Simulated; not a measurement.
# Atoms in Ru₂Si

Ru₂Si (space group Pnma, No. 62), a = 5.234 Å, b = 3.994 Å and c = 7.383 Å. Cell and atoms were relaxed with PBEsol.

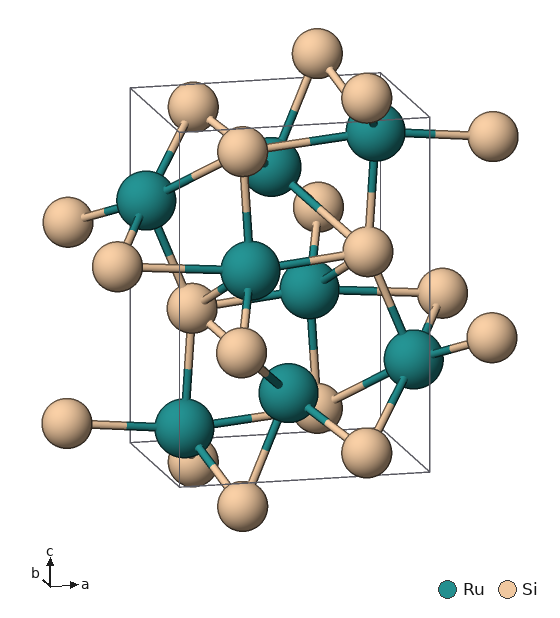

Thin lines mark the conventional cell. Atoms beyond the cell are drawn where they complete the neighbours of those inside.

Of the 8 Ru atoms in the cell, 4 have five Si neighbours, three at 2.44–2.49 Å and two at 2.86 Å, at the corners of a distorted square pyramid. The other 4 have five Si neighbours, four at 2.44–2.49 Å and one at 2.79 Å. Each Si is bound to ten Ru. The bonds link all atoms into one three-dimensional net.

With 4 formula units in a cell of 154.3 Å³ the density is 9.91 g/cm³. Whether Ru₂Si takes this structure at room conditions isn't tested here.

Measured cost: 94 s on 4 threads of Arm Neoverse V1, shared host (cell relaxation, PBEsol, SiRu2, 12 atoms, k-mesh 6×8×4, cutoff 420 eV).
